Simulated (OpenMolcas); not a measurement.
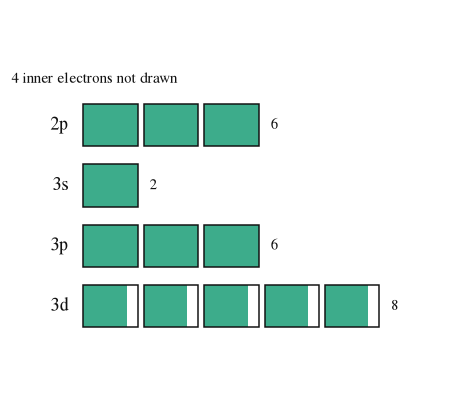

Fig. 1: The outer shells of the leading configuration of the lowest level: a box for each of the 2l + 1 orbitals, shaded by the share of the shell that is filled, with the electron count at the right.

## Multiconfigurational calculation for Cu³⁺

Cu³⁺, among 6 point charges of −1.6 e at 1.68 Å, tetragonal octahedron (D4h), axial distortion 0.86, whose field is part of the energies. Computed at this level: state-averaged SS-CASPT2, IPEA shift 0.25, imaginary shift 0.1 hartree, closed shells 3s 3p correlated, active space 8 electrons in the shell 3d, basis ANO-RCC-VTZP, DKH2 scalar Hamiltonian, spin-orbit coupling by RASSI with atomic mean-field integrals (OpenMolcas).

**Input file**
```
&GATEWAY
Coord
1

Cu 0.0 0.0 0.0
Basis=ANO-RCC-VTZP
Group=XYZ
NoMove
AngMom=0.0 0.0 0.0
AMFI
XField
3 Angstrom 0
1.680000 0.000000 0.000000 -1.600000
0.000000 1.680000 0.000000 -1.600000
0.000000 0.000000 1.444800 -1.600000
&SEWARD
&RASSCF
FileOrb=start.orb
Symmetry=1
Spin=3
nActEl=8 0 0
Inactive=3 6
Ras2=5 0
CIRoot=10 10 1
SDav=10
CIMx=300
Iter=120 100
PrWF=0.3
OrbListing=Nothing
MaxOrb=0
>>> COPY $Project.JobIph JOB001
&RASSCF
FileOrb=start.orb
Symmetry=1
Spin=1
nActEl=8 0 0
Inactive=3 6
Ras2=5 0
CIRoot=15 15 1
SDav=15
CIMx=300
Iter=120 100
PrWF=0.3
OrbListing=Nothing
MaxOrb=0
>>> COPY $Project.JobIph JOB002
&RASSI
NrOfJobIphs=2 10 15
1 2 3 4 5 6 7 8 9 10
1 2 3 4 5 6 7 8 9 10 11 12 13 14 15
IphNames
JOB001
JOB002
EJob
SpinOrbit
DIPRint=1.0
SOCoupling=1000.0
Subsets=2
Property=9
'ANGMOM' 1 'ANGMOM' 2 'ANGMOM' 3 'MLTPL  1' 1 'MLTPL  1' 2 'MLTPL  1' 3
'AMFI' 1 'AMFI' 2 'AMFI' 3
SOProperty=3
'ANGMOM' 1 'ANGMOM' 2 'ANGMOM' 3
>>> COPY JOB001 $Project.JobIph
&CASPT2
Multistate=10 1 2 3 4 5 6 7 8 9 10
NoMult
Frozen=2 3
IPEA=0.25
Imaginary=0.1
MaxIter=60
WThr=0.0 0.3 0.05
PrWF=0.5
NoMix
>>> COPY JOB002 $Project.JobIph
&CASPT2
Multistate=15 1 2 3 4 5 6 7 8 9 10 11 12 13 14 15
NoMult
Frozen=2 3
IPEA=0.25
Imaginary=0.1
MaxIter=60
WThr=0.0 0.3 0.05
PrWF=0.5
NoMix
```

The file start.orb holds starting orbitals from an earlier step. A driver script formed the levels outside the program, from RASSI's spin-orbit matrix and the CASPT2 energies (for multi-state variants, the effective Hamiltonian), averaged over the components of each term or state. The log and the time are those of the CASPT2 step.

Launched with:
```bash
OMP_NUM_THREADS=1 MOLCAS_MEM=1689 MOLCAS_PROJECT=a pymolcas a.inp > a.log  # once for each step of the input, in one work folder
```

**Log (extracts)**
```
--- CASPT2 ---
Orbital specifications:
      -----------------------

      Symmetry species                           1   2
                                                ag  au
      Frozen orbitals                            2   3
      Inactive orbitals                          1   3
      Active orbitals                            5   0
      Secondary orbitals                        22  23
      Deleted orbitals                           0   0
      Number of basis functions                 30  29
Type of calculation                        SS-CASPT2
      Fock operator                              state-specific
      IPEA shift                                 0.25
      Real shift                                 0.00
      Imaginary shift                            0.10
      The input orbitals will be transformed to quasi-canonical
Reference energy:       -1660.5855227311
      E2 (Non-variational):      -0.6107485200
      Shift correction:          -0.0000501597
      E2 (Variational):          -0.6107986797
      Total energy:           -1661.1963214108
      Residual norm:              0.0000000674
      Reference weight:           0.94803
      Contributions to the CASPT2 correlation energy
      Active & Virtual Only:         -0.2556352397
      One Inactive Excited:          -0.2697171318
      Two Inactive Excited:          -0.0853961486
Reference energy:       -1660.5678904121
      E2 (Non-variational):      -0.6086670166
      Shift correction:          -0.0000530047
      E2 (Variational):          -0.6087200213
      Total energy:           -1661.1766104333
      Residual norm:              0.0000001426
      Reference weight:           0.94856
      Contributions to the CASPT2 correlation energy
      Active & Virtual Only:         -0.2543707801
      One Inactive Excited:          -0.2689600028
      Two Inactive Excited:          -0.0853362337
::    CASPT2 Root  1     Total energy:  -1661.19632141
::    CASPT2 Root  2     Total energy:  -1661.17661043
::    CASPT2 Root  3     Total energy:  -1661.18036706
::    CASPT2 Root  4     Total energy:  -1661.18036706
::    CASPT2 Root  5     Total energy:  -1661.16015861
::    CASPT2 Root  6     Total energy:  -1661.15675766
::    CASPT2 Root  7     Total energy:  -1661.15675766
::    CASPT2 Root  8     Total energy:  -1661.09213332
::    CASPT2 Root  9     Total energy:  -1661.09213332
::    CASPT2 Root 10     Total energy:  -1661.06646761
--- CASPT2 ---
Orbital specifications:
      -----------------------

      Symmetry species                           1   2
                                                ag  au
      Frozen orbitals                            2   3
      Inactive orbitals                          1   3
      Active orbitals                            5   0
      Secondary orbitals                        22  23
      Deleted orbitals                           0   0
      Number of basis functions                 30  29
Type of calculation                        SS-CASPT2
      Fock operator                              state-specific
      IPEA shift                                 0.25
      Real shift                                 0.00
      Imaginary shift                            0.10
      The input orbitals will be transformed to quasi-canonical
Reference energy:       -1660.4951746078
      E2 (Non-variational):      -0.6235170313
      Shift correction:          -0.0000633520
      E2 (Variational):          -0.6235803833
      Total energy:           -1661.1187549911
      Residual norm:              0.0000006532
      Reference weight:           0.94680
      Contributions to the CASPT2 correlation energy
      Active & Virtual Only:         -0.2631911360
      One Inactive Excited:          -0.2690470565
      Two Inactive Excited:          -0.0912788388
Reference energy:       -1660.4915838280
      E2 (Non-variational):      -0.6294687857
      Shift correction:          -0.0000766688
      E2 (Variational):          -0.6295454545
      Total energy:           -1661.1211292825
      Residual norm:              0.0000002165
      Reference weight:           0.94518
      Contributions to the CASPT2 correlation energy
      Active & Virtual Only:         -0.2653970044
      One Inactive Excited:          -0.2710058894
      Two Inactive Excited:          -0.0930658919
::    CASPT2 Root  1     Total energy:  -1661.11875499
::    CASPT2 Root  2     Total energy:  -1661.12112928
::    CASPT2 Root  3     Total energy:  -1661.10788242
::    CASPT2 Root  4     Total energy:  -1661.10075094
::    CASPT2 Root  5     Total energy:  -1661.10075093
::    CASPT2 Root  6     Total energy:  -1661.06835556
::    CASPT2 Root  7     Total energy:  -1661.06835556
::    CASPT2 Root  8     Total energy:  -1661.06953538
::    CASPT2 Root  9     Total energy:  -1661.05795721
::    CASPT2 Root 10     Total energy:  -1661.05505608
::    CASPT2 Root 11     Total energy:  -1661.03944695
::    CASPT2 Root 12     Total energy:  -1661.03944695
::    CASPT2 Root 13     Total energy:  -1661.03010448
::    CASPT2 Root 14     Total energy:  -1661.02715871
::    CASPT2 Root 15     Total energy:  -1660.89389604
```

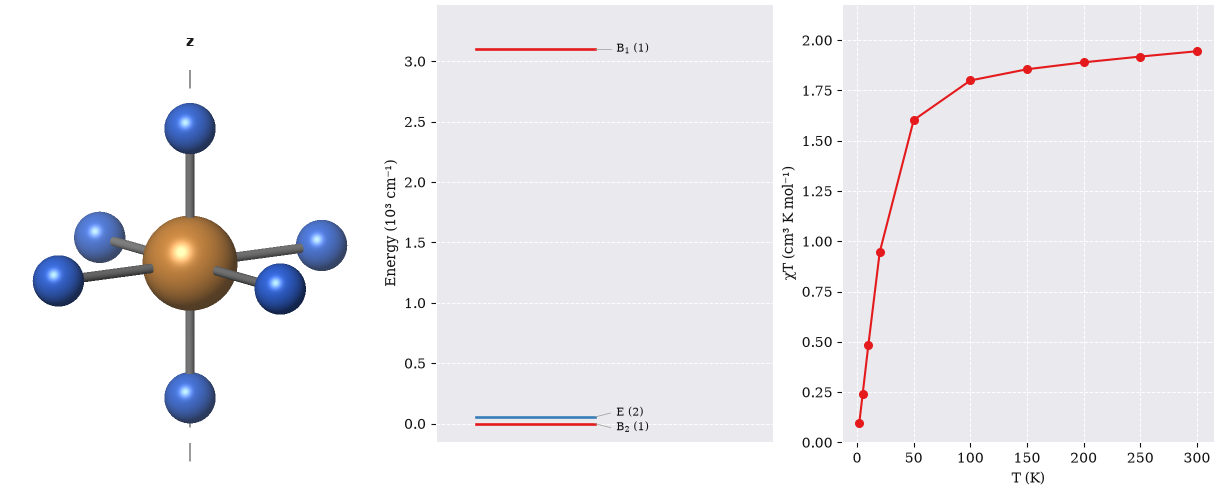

Fig. 2: Cu³⁺ (3d⁸) among 6 point charges of −1.6 e at 1.68 Å, arranged as: tetragonal octahedron (D4h), axial distortion 0.86, with its levels and susceptibility. Labels give the representation in O, Td, D4 or D3 as the site allows (double group for half-integer spin) where it could be assigned and, in brackets, the degeneracy; spin-free states, where drawn, share the zero of the spin-orbit levels. Powder susceptibility by Van Vleck's formula. The ground level is B₂, non-degenerate, 100 % from states of spin multiplicity 3. The next level lies at 54 cm⁻¹ (E). χT is 0.0969 cm³ K mol⁻¹ at 2 K and 1.94 at 300 K, an effective moment of 3.94 μB.

**Results in brief**

```
                                 quantity                                                                 value
                                  outcome                                                             converged
      energy of the lowest spin-free term                                                   −1661.19632 hartree
    energy of the lowest spin-orbit level                                                   −1661.19823 hartree
                CASPT2 correlation energy                                                       −0.6108 hartree
largest spread among components of a term                                                              0.0 cm⁻¹
                  lowest reference weight                                                                 0.938
                                 hardware  1 thread of Arm Neoverse V1, 24 GiB of memory available, shared host
                                wall time                                                                 3.7 s
```

**Remarks**

Caveats: point charges lack covalency, field too small at true ligand charges.
